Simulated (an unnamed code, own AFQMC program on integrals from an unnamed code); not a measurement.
# B2 (singlet): quantum Monte Carlo beside coupled cluster at distance B1–B2 = 5.648 Å, cc-pVDZ

Aim: compute B2 (singlet) with auxiliary-field quantum Monte Carlo on the same integrals as coupled cluster, and set the energies side by side.

The runs use the unnamed code, Gaussian basis, and an in-house AFQMC program on its integrals; all values are calculated; cc-pVDZ, frozen cores.

To be run: Full CI; CCSD(T) on RHF; Full CI in the symmetry of the determinant; PBE (unrestricted); Full CI; CCSDT(Q) on RHF; CCSDTQ on RHF; r2SCAN (unrestricted); PBE0 (unrestricted); B3LYP (unrestricted); wB97M-V (unrestricted); B2PLYP (unrestricted); UHF; CCSD(T) on UHF; Full CI; Full CI (triplet); CCSDT(Q) on UHF; CCSDTQ on UHF; Phaseless AFQMC, CISD trial on UHF.

12 further runs of the same task are left out: 3 for a known fault of the program, 9 that didn't finish.

### 1 The geometry

The geometry derives from a PBE0/def2-TZVP stationary point (not a proven minimum). One bond is set to the value named and the two fragments are kept rigid.

2 atoms, charge 0, spin multiplicity 1.

Atoms are counted from 1 here; the program's logs count them from 0.

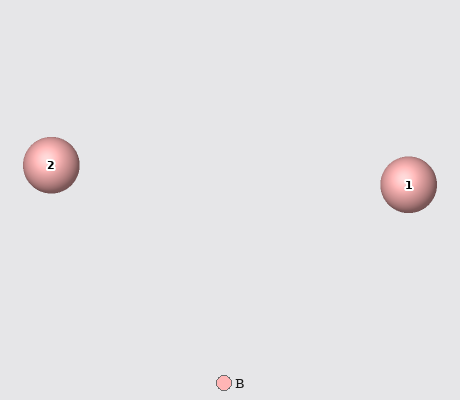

The structure; boron pink; atoms are numbered from 1 in the order of the file.

As a file:

```xyz
2

B     0.0000    0.0000    0.0000
B     0.0000    0.0000    5.6480
```

### 2 Full CI

The input, in.yaml:

```yaml
crystal:
  periodic: [false, false, false]
  atoms:
    - {symbol: B, position_ang: [0.000000, 0.000000, 0.000000]}
    - {symbol: B, position_ang: [0.000000, 0.000000, 5.648000]}
basis:
  gaussian: {orbitals: cc-pVDZ}
correlation: {method: fci, electrons: outside_noble_gas}
```

Run with:

```bash
dft run in.yaml --threads 1 --pin off --events-out ev --progress --plain --max-ram 24576MiB --backend cuda --devices 0, --max-vram 18GiB
```

Output, cut to the lines that bear on the results:

```text
Functional definition: HF
  name "HF"
  cite "Fock, Z. Phys. 61, 126 (1930) doi:10.1007/BF01340294"
  parent pbe
[...]
452 factors; integrals over basis functions are off by at most 9.8e-8 eV
[...]
mean field -1330.67189657 eV, -48.9012902371 hartree, gradient 3.4e-6 eV, S^2 0.000000; 17 other end points of the search recorded, 0 dependent functions left out; unrestricted orbitals would lower it
[...]
determinant -1330.67189657 eV, -48.9012902371 hartree, with singles and doubles -1336.82236379 eV, -49.1273157384 hartree
determinant -1330.34093050 eV, -48.8891274582 hartree, with singles and doubles -1336.71684937 eV, -49.1234381550 hartree
[...]
determinant -1330.34093050 eV, -48.8891274582 hartree, with singles and doubles -1337.65629165 eV, -49.1579620220 hartree
determinant -1330.27574402 eV, -48.8867318996 hartree, with singles and doubles -1337.65239155 eV, -49.1578186960 hartree
determinant -1330.15709793 eV, -48.8823717362 hartree, with singles and doubles -1337.63825025 eV, -49.1572990129 hartree
unrestricted determinant -1334.99275257 eV, -49.0600787663 hartree, S^2 1.0149
2 core orbitals not correlated: weight in the atoms' cores, before any rotation towards them, 1.000 or more for the frozen orbitals, at most 0.000 for the correlated occupied ones
reference -1330.67189657 eV, -48.9012902371 hartree; 3, 3 occupied and 23, 23 virtual orbitals, 452 factors
state -1338.25122139 eV, -49.1798252869 hartree
Total energy: -1338.25122139 eV, -49.1798252869 hartree
```

Wall time 10 s (1 × NVIDIA H100 80GB HBM3 with 1 thread of AMD EPYC 7R13 (Zen 3), shared host); peak host memory 1.5 GiB.

From the report: 844,928 determinants, symmetry B2g.

### 3 CCSD(T) on RHF

in.yaml, as its differences from that of step 2:

```diff
@@ -7,2 +7,3 @@
   gaussian: {orbitals: cc-pVDZ}
-correlation: {method: fci, electrons: outside_noble_gas}
+magnetization: {spin_polarized: false}
+correlation: {method: ccsd_t, electrons: outside_noble_gas, hamiltonian_folder: ham}
```

Launched as before.

Output, cut to the lines that bear on the results:

```text
Functional definition: HF
  name "HF"
  cite "Fock, Z. Phys. 61, 126 (1930) doi:10.1007/BF01340294"
  parent pbe
[...]
266 factors; integrals over basis functions are off by at most 3.8e-4 eV
[...]
mean field -1330.67195151 eV, -48.9012922563 hartree, gradient 3.4e-6 eV, S^2 0.000000; 18 other end points of the search recorded, 0 dependent functions left out; unrestricted orbitals would lower it
[...]
reference -1330.67195151 eV, -48.9012922563 hartree; 3, 3 occupied and 23, 23 virtual orbitals, 266 factors
second order -5.50093913 eV of doubles, -0.00000000 eV of singles
cycle   1  -3.96299390 eV  change    -1.4e0 eV  update   1.7e-1
[...]
cycle  22  -6.99815054 eV  change    1.9e-7 eV  update   6.8e-8
perturbative correction -0.80193516 eV, -0.0294705735 hartree
WARN: these amplitudes may be one of several solutions (largest doubles amplitude 0.85, level shift 9.13 eV)
Total energy: -1338.47203722 eV, -49.1879401187 hartree
```

It took 4.8 s on 1 × NVIDIA H100 80GB HBM3 with 1 thread of AMD EPYC 7R13 (Zen 3), shared host; peak host memory 1.5 GiB.

From the report: correlation -7.8001 eV; T1 0.053; largest double amplitude 0.85. The report flags that the cluster equations may have other roots.

This run also writes the integrals to the folder ham.

### 4 Full CI in the symmetry of the determinant

The input, in.yaml:

```yaml
crystal:
  periodic: [false, false, false]
  atoms:
    - {symbol: B, position_ang: [0.000000, 0.000000, 0.000000]}
    - {symbol: B, position_ang: [0.000000, 0.000000, 5.648000]}
basis:
  gaussian: {orbitals: cc-pVDZ, occupation: {up: {"Ag": 3, "B1u": 2}, down: {"Ag": 3, "B1u": 2}}}
correlation: {method: fci, electrons: outside_noble_gas}
```

Launched as before.

Output, cut to the lines that bear on the results:

```text
Functional definition: HF
  name "HF"
  cite "Fock, Z. Phys. 61, 126 (1930) doi:10.1007/BF01340294"
  parent pbe
[...]
452 factors; integrals over basis functions are off by at most 9.8e-8 eV
[...]
mean field -1330.67189657 eV, -48.9012902371 hartree, gradient 2.4e-6 eV, S^2 0.000000; 0 other end points of the search recorded, 0 dependent functions left out; unrestricted orbitals would lower it
[...]
unrestricted determinant -1334.99275239 eV, -49.0600787597 hartree, S^2 1.0149
2 core orbitals not correlated: weight in the atoms' cores, before any rotation towards them, 1.000 or more for the frozen orbitals, at most 0.000 for the correlated occupied ones
reference -1330.67189657 eV, -48.9012902371 hartree; 3, 3 occupied and 23, 23 virtual orbitals, 452 factors
state -1338.24571310 eV, -49.1796228610 hartree
Total energy: -1338.24571310 eV, -49.1796228610 hartree
```

It took 3.4 s on 1 × NVIDIA H100 80GB HBM3 with 1 thread of AMD EPYC 7R13 (Zen 3), shared host; peak host memory 1.5 GiB.

From the report: 845,472 determinants, symmetry Ag.

### 5 PBE (unrestricted)

The input, in.yaml:

```yaml
crystal:
  periodic: [false, false, false]
  atoms:
    - {symbol: B, position_ang: [0.000000, 0.000000, 0.000000]}
    - {symbol: B, position_ang: [0.000000, 0.000000, 5.648000]}
basis:
  gaussian: {orbitals: cc-pVDZ}
magnetization: {spin_polarized: true, initial_magnetization: 0}
hamiltonian: {xc: {name: PBE}}
output: {orbitals: {seedname: orbitals}}
```

Run with:

```bash
dft run in.yaml --threads 1 --pin off --events-out ev --progress --plain --max-ram 8192MiB --backend cpu
```

Output, cut to the lines that bear on the results:

```text
Functional definition: PBE
  name "PBE"
  cite "Perdew, Burke & Ernzerhof, Phys. Rev. Lett. 77, 3865 (1996) doi:10.1103/PhysRevLett.77.3865"
  parent pbe
[...]
308 factors; their error is unknown
[...]
mean field -1339.20135510 eV, -49.2147420567 hartree, gradient 1.2e-6 eV, S^2 1.005171; 44 other end points of the search recorded, 0 dependent functions left out
reference -1339.20139266 eV, -49.2147434369 hartree; 5, 5 occupied and 23, 23 virtual orbitals, 308 factors
Total energy: -1339.20139266 eV, -49.2147434369 hartree
```

Run time: 15 s. Hardware: 1 thread of AMD EPYC 7R13 (Zen 3), shared host; peak memory 1.5 GiB.

From the report: ⟨S²⟩ of the determinant 1.005 (pure singlet: 0.00). The determinant is far from a pure spin state, so its energy mixes those of several spin states (harmless only where they are near-degenerate, as at dissociation).

### 6 Full CI

The input, in.yaml:

```yaml
hamiltonian:
  integrals:
    folder: ../ham
correlation: {method: fci}
```

Run with:

```bash
dft run in.yaml --threads 1 --pin off --events-out ev --progress --plain --max-ram 24576MiB --backend cuda --devices 0, --max-vram 18GiB
```

Output:

```text
Functional definition: HF
  name "HF"
  cite "Fock, Z. Phys. 61, 126 (1930) doi:10.1007/BF01340294"
  parent pbe
  exchange = exact_x
  correlation = 0
reference -1330.67195151 eV, -48.9012922563 hartree; 3, 3 occupied and 23, 23 virtual orbitals, 266 factors
state -1338.25121543 eV, -49.1798250679 hartree
Total energy: -1338.25121543 eV, -49.1798250679 hartree
```

Run time: 8 s. Hardware: 1 × NVIDIA H100 80GB HBM3 with 1 thread of AMD EPYC 7R13 (Zen 3), shared host; peak host memory 1.5 GiB.

From the report: 844,928 determinants.

### 7 CCSDT(Q) on RHF

The input, in.yaml:

```yaml
crystal:
  periodic: [false, false, false]
  atoms:
    - {symbol: B, position_ang: [0.000000, 0.000000, 0.000000]}
    - {symbol: B, position_ang: [0.000000, 0.000000, 5.648000]}
basis:
  gaussian: {orbitals: cc-pVDZ}
magnetization: {spin_polarized: false}
correlation: {method: ccsdt_q, electrons: outside_noble_gas}
```

Launched as before.

Output, cut to the lines that bear on the results:

```text
Functional definition: HF
  name "HF"
  cite "Fock, Z. Phys. 61, 126 (1930) doi:10.1007/BF01340294"
  parent pbe
[...]
452 factors; integrals over basis functions are off by at most 9.8e-8 eV
[...]
mean field -1330.67189657 eV, -48.9012902371 hartree, gradient 3.4e-6 eV, S^2 0.000000; 17 other end points of the search recorded, 0 dependent functions left out; unrestricted orbitals would lower it
[...]
reference -1330.67189657 eV, -48.9012902371 hartree; 3, 3 occupied and 23, 23 virtual orbitals, 452 factors
second order -5.50113535 eV of doubles, -0.00000000 eV of singles
cycle   1  -3.96302208 eV  change    -1.4e0 eV  update   1.7e-1
[...]
cycle  28  -7.56514904 eV  change   -9.5e-8 eV  update   8.9e-8
perturbative correction 0.00190843 eV, 0.0000701334 hartree
WARN: these amplitudes may be one of several solutions (largest doubles amplitude 0.96, level shift 9.13 eV)
Total energy: -1338.23513718 eV, -49.1792342031 hartree
```

It took 5.5 s on 1 × NVIDIA H100 80GB HBM3 with 1 thread of AMD EPYC 7R13 (Zen 3), shared host; peak host memory 1.5 GiB.

From the report: correlation -7.5632 eV; T1 0.055; largest double amplitude 0.96. The report flags that the cluster equations may have other roots.

### 8 CCSDTQ on RHF

in.yaml, as its differences from that of step 7:

```diff
@@ -8,2 +8,2 @@
 magnetization: {spin_polarized: false}
-correlation: {method: ccsdt_q, electrons: outside_noble_gas}
+correlation: {method: ccsdtq, electrons: outside_noble_gas}
```

Launched as before.

Output, cut to the lines that bear on the results:

```text
Functional definition: HF
  name "HF"
  cite "Fock, Z. Phys. 61, 126 (1930) doi:10.1007/BF01340294"
  parent pbe
[...]
452 factors; integrals over basis functions are off by at most 9.8e-8 eV
[...]
mean field -1330.67189657 eV, -48.9012902371 hartree, gradient 3.4e-6 eV, S^2 0.000000; 17 other end points of the search recorded, 0 dependent functions left out; unrestricted orbitals would lower it
[...]
reference -1330.67189657 eV, -48.9012902371 hartree; 3, 3 occupied and 23, 23 virtual orbitals, 452 factors
second order -5.50113535 eV of doubles, -0.00000000 eV of singles
cycle   1  -3.96302161 eV  change    -1.4e0 eV  update   1.7e-1
[...]
cycle  44  -7.57075970 eV  change    1.3e-7 eV  update   8.9e-8
WARN: these amplitudes may be one of several solutions (largest doubles amplitude 0.96, level shift 9.13 eV)
Total energy: -1338.24265627 eV, -49.1795105244 hartree
```

It took 6.5 s on 1 × NVIDIA H100 80GB HBM3 with 1 thread of AMD EPYC 7R13 (Zen 3), shared host; peak host memory 1.5 GiB.

From the report: correlation -7.5708 eV; T1 0.054; largest double amplitude 0.96. The report flags that the cluster equations may have other roots.

### 9 r2SCAN (unrestricted)

in.yaml, as its differences from that of step 8:

```diff
@@ -7,3 +7,3 @@
   gaussian: {orbitals: cc-pVDZ}
-magnetization: {spin_polarized: false}
-correlation: {method: ccsdtq, electrons: outside_noble_gas}
+magnetization: {spin_polarized: true, initial_magnetization: 0}
+hamiltonian: {xc: {name: r2SCAN}}
```

Run with:

```bash
dft run in.yaml --threads 1 --pin off --events-out ev --progress --plain --max-ram 8192MiB --backend cpu
```

Output, cut to the lines that bear on the results:

```text
Functional definition: r2SCAN
  name "r2SCAN"
  cite "Furness, Kaplan, Ning, Perdew & Sun, J. Phys. Chem. Lett. 11, 8208 (2020) doi:10.1021/acs.jpclett.0c02405"
  cite "Furness, Kaplan, Ning, Perdew & Sun, J. Phys. Chem. Lett. 11, 9248 (2020) doi:10.1021/acs.jpclett.0c03077"
  parent r2scan
[...]
308 factors; their error is unknown
[...]
mean field -1340.66412370 eV, -49.2684978112 hartree, gradient 3.1e-6 eV, S^2 1.011258; 28 other end points of the search recorded, 0 dependent functions left out
reference -1340.66413660 eV, -49.2684982854 hartree; 5, 5 occupied and 23, 23 virtual orbitals, 308 factors
Total energy: -1340.66413660 eV, -49.2684982854 hartree
```

Run time: 15 s. Hardware: 1 thread of AMD EPYC 7R13 (Zen 3), shared host; peak memory 1.5 GiB.

From the report: ⟨S²⟩ of the determinant 1.011 (pure singlet: 0.00). The determinant is far from a pure spin state, so its energy mixes those of several spin states (harmless only where they are near-degenerate, as at dissociation).

### 10 PBE0 (unrestricted)

in.yaml, as its differences from that of step 9:

```diff
@@ -8,2 +8,3 @@
 magnetization: {spin_polarized: true, initial_magnetization: 0}
-hamiltonian: {xc: {name: r2SCAN}}
+hamiltonian: {xc: {name: PBE0}}
+output: {orbitals: {seedname: orbitals}}
```

Launched as before.

Output, cut to the lines that bear on the results:

```text
Functional definition: PBE0
  name "PBE0"
  cite "Adamo & Barone, J. Chem. Phys. 110, 6158 (1999) doi:10.1063/1.478522"
  cite "Perdew, Burke & Ernzerhof, Phys. Rev. Lett. 77, 3865 (1996) doi:10.1103/PhysRevLett.77.3865"
  parent pbe
[...]
266 factors; integrals over basis functions are off by at most 3.8e-4 eV
[...]
mean field -1339.67261378 eV, -49.2320604937 hartree, gradient 6.1e-6 eV, S^2 1.006459; 19 other end points of the search recorded, 0 dependent functions left out
reference -1339.67264221 eV, -49.2320615387 hartree; 5, 5 occupied and 23, 23 virtual orbitals, 266 factors
Total energy: -1339.67264221 eV, -49.2320615387 hartree
```

It took 5.5 s on 1 thread of AMD EPYC 7R13 (Zen 3), shared host; peak memory 1.5 GiB.

From the report: ⟨S²⟩ of the determinant 1.006 (pure singlet: 0.00). The determinant is far from a pure spin state, so its energy mixes those of several spin states (harmless only where they are near-degenerate, as at dissociation).

### 11 B3LYP (unrestricted)

in.yaml, as its differences from that of step 10:

```diff
@@ -8,3 +8,2 @@
 magnetization: {spin_polarized: true, initial_magnetization: 0}
-hamiltonian: {xc: {name: PBE0}}
-output: {orbitals: {seedname: orbitals}}
+hamiltonian: {xc: {name: B3LYP}}
```

Launched as before.

Output, cut to the lines that bear on the results:

```text
Functional definition: B3LYP
  name "B3LYP"
  cite "Stephens, Devlin, Chabalowski & Frisch, J. Phys. Chem. 98, 11623 (1994) doi:10.1021/j100096a001"
  cite "Becke, Phys. Rev. A 38, 3098 (1988) doi:10.1103/PhysRevA.38.3098"
  cite "Lee, Yang & Parr, Phys. Rev. B 37, 785 (1988) doi:10.1103/PhysRevB.37.785"
  cite "Vosko, Wilk & Nusair, Can. J. Phys. 58, 1200 (1980) doi:10.1139/p80-159"
[...]
266 factors; integrals over basis functions are off by at most 3.8e-4 eV
[...]
mean field -1342.11697017 eV, -49.3218889343 hartree, gradient 2.0e-6 eV, S^2 1.005394; 21 other end points of the search recorded, 0 dependent functions left out
reference -1342.11721033 eV, -49.3218977597 hartree; 5, 5 occupied and 23, 23 virtual orbitals, 266 factors
Total energy: -1342.11721033 eV, -49.3218977597 hartree
```

It took 5.5 s on 1 thread of AMD EPYC 7R13 (Zen 3), shared host; peak memory 1.5 GiB.

From the report: ⟨S²⟩ of the determinant 1.005 (pure singlet: 0.00). The determinant is far from a pure spin state, so its energy mixes those of several spin states (harmless only where they are near-degenerate, as at dissociation).

### 12 wB97M-V (unrestricted)

in.yaml, as its differences from that of step 11:

```diff
@@ -8,2 +8,3 @@
 magnetization: {spin_polarized: true, initial_magnetization: 0}
-hamiltonian: {xc: {name: B3LYP}}
+hamiltonian: {xc: {name: wB97M-V}}
+output: {orbitals: {seedname: orbitals}}
```

Launched as before.

Output, cut to the lines that bear on the results:

```text
Functional definition: wB97M-V
  name "wB97M-V"
  cite "Mardirossian & Head-Gordon, J. Chem. Phys. 144, 214110 (2016) doi:10.1063/1.4952647"
  cite "Becke, J. Chem. Phys. 107, 8554 (1997) doi:10.1063/1.475007"
  cite "Vydrov & Van Voorhis, J. Chem. Phys. 133, 244103 (2010) doi:10.1063/1.3521275"
  # Of w^i u^j: cxij and so on, Table III.
[...]
  gx(w, u) = 1 - cx + cx01*u + cx10*w
[...]
266 factors; integrals over basis functions are off by at most 3.8e-4 eV
92 factors; integrals over basis functions are off by at most 1.3e-5 eV
[...]
mean field -1341.32609983 eV, -49.2928249853 hartree, gradient 2.5e-6 eV, S^2 1.001167; 9 other end points of the search recorded, 0 dependent functions left out
reference -1341.32613923 eV, -49.2928264331 hartree; 5, 5 occupied and 23, 23 virtual orbitals, 266 factors
Total energy: -1341.32613923 eV, -49.2928264331 hartree
```

It took 12 s on 1 thread of AMD EPYC 7R13 (Zen 3), shared host; peak memory 1.5 GiB.

From the report: ⟨S²⟩ of the determinant 1.001 (pure singlet: 0.00). The determinant is far from a pure spin state, so its energy mixes those of several spin states (harmless only where they are near-degenerate, as at dissociation).

### 13 B2PLYP (unrestricted)

in.yaml, as its differences from that of step 12:

```diff
@@ -8,3 +8,3 @@
 magnetization: {spin_polarized: true, initial_magnetization: 0}
-hamiltonian: {xc: {name: wB97M-V}}
-output: {orbitals: {seedname: orbitals}}
+hamiltonian: {xc: {name: B2PLYP}}
+correlation: {electrons: outside_noble_gas}
```

The command is unchanged.

Output, cut to the lines that bear on the results:

```text
Functional definition: B2PLYP
  name "B2PLYP"
  cite "Grimme, J. Chem. Phys. 124, 034108 (2006) doi:10.1063/1.2148954"
  cite "Becke, Phys. Rev. A 38, 3098 (1988) doi:10.1103/PhysRevA.38.3098"
  cite "Lee, Yang & Parr, Phys. Rev. B 37, 785 (1988) doi:10.1103/PhysRevB.37.785"
[...]
266 factors; integrals over basis functions are off by at most 3.8e-4 eV
[...]
mean field -1339.75792589 eV, -49.2351956560 hartree, gradient 2.3e-12 eV, S^2 1.008458; 11 other end points of the search recorded, 0 dependent functions left out
2 core orbitals not correlated: weight in the atoms' cores, before any rotation towards them, 1.000 or more for the frozen orbitals, at most 0.000 for the correlated occupied ones
reference -1339.75807864 eV, -49.2352012694 hartree; 3, 3 occupied and 23, 23 virtual orbitals, 266 factors
second order -2.64397641 eV of doubles, -0.00000000 eV of singles
Total energy: -1340.47195227 eV, -49.2614356414 hartree
```

Wall time 4.8 s (1 thread of AMD EPYC 7R13 (Zen 3), shared host); peak memory 1.5 GiB.

From the report: ⟨S²⟩ of the determinant 1.008 (pure singlet: 0.00). The determinant is far from a pure spin state, so its energy mixes those of several spin states (harmless only where they are near-degenerate, as at dissociation).

### 14 UHF

in.yaml, as its differences from that of step 13:

```diff
@@ -8,3 +8,3 @@
 magnetization: {spin_polarized: true, initial_magnetization: 0}
-hamiltonian: {xc: {name: B2PLYP}}
-correlation: {electrons: outside_noble_gas}
+hamiltonian: {xc: hf}
+output: {orbitals: {seedname: orbitals}}
```

Run with:

```bash
dft run in.yaml --threads 1 --pin off --events-out ev --progress --plain --max-ram 24576MiB --backend cuda --devices 0, --max-vram 18GiB
```

Output, cut to the lines that bear on the results:

```text
Functional definition: HF
  name "HF"
  cite "Fock, Z. Phys. 61, 126 (1930) doi:10.1007/BF01340294"
  parent pbe
[...]
266 factors; integrals over basis functions are off by at most 3.8e-4 eV
[...]
mean field -1334.99274808 eV, -49.0600786012 hartree, gradient 5.3e-6 eV, S^2 1.014909; 7 other end points of the search recorded, 0 dependent functions left out
reference -1334.99274808 eV, -49.0600786012 hartree; 5, 5 occupied and 23, 23 virtual orbitals, 266 factors
Total energy: -1334.99274808 eV, -49.0600786012 hartree
```

It took 3.4 s on 1 × NVIDIA H100 80GB HBM3 with 1 thread of AMD EPYC 7R13 (Zen 3), shared host; peak host memory 1.5 GiB.

From the report: ⟨S²⟩ of the determinant 1.015 (pure singlet: 0.00). The determinant is far from a pure spin state, so its energy mixes those of several spin states (harmless only where they are near-degenerate, as at dissociation).

### 15 CCSD(T) on UHF

in.yaml, as its differences from that of step 14:

```diff
@@ -8,3 +8,2 @@
 magnetization: {spin_polarized: true, initial_magnetization: 0}
-hamiltonian: {xc: hf}
-output: {orbitals: {seedname: orbitals}}
+correlation: {method: ccsd_t, electrons: outside_noble_gas, hamiltonian_folder: ham}
```

The command is unchanged.

Output, cut to the lines that bear on the results:

```text
Functional definition: HF
  name "HF"
  cite "Fock, Z. Phys. 61, 126 (1930) doi:10.1007/BF01340294"
  parent pbe
[...]
266 factors; integrals over basis functions are off by at most 3.8e-4 eV
[...]
mean field -1334.99274808 eV, -49.0600786012 hartree, gradient 2.0e-6 eV, S^2 1.014909; 27 other end points of the search recorded, 0 dependent functions left out
[...]
2 core orbitals not correlated: weight in the atoms' cores, before any rotation towards them, 1.000 or more for the frozen orbitals, at most 0.000 for the correlated occupied ones
reference -1334.99274808 eV, -49.0600786012 hartree; 3, 3 occupied and 23, 23 virtual orbitals, 266 factors
second order -1.98819469 eV of doubles, -0.00000000 eV of singles
cycle   1  -3.19230979 eV  change   -1.2e-6 eV  update   7.2e-6
perturbative correction -0.04387378 eV, -0.0016123318 hartree
Total energy: -1338.22893164 eV, -49.1790061537 hartree
```

Run time: 9 s. Hardware: 1 × NVIDIA H100 80GB HBM3 with 1 thread of AMD EPYC 7R13 (Zen 3), shared host; peak host memory 1.5 GiB.

From the report: ⟨S²⟩ of the determinant 1.015 (pure singlet: 0.00); correlation -3.2362 eV; T1 0.011; largest double amplitude 0.13. The determinant is far from a pure spin state, so its energy mixes those of several spin states (harmless only where they are near-degenerate, as at dissociation).

This run also writes the integrals to the folder ham.

(Part 1 of 2 ends here.)
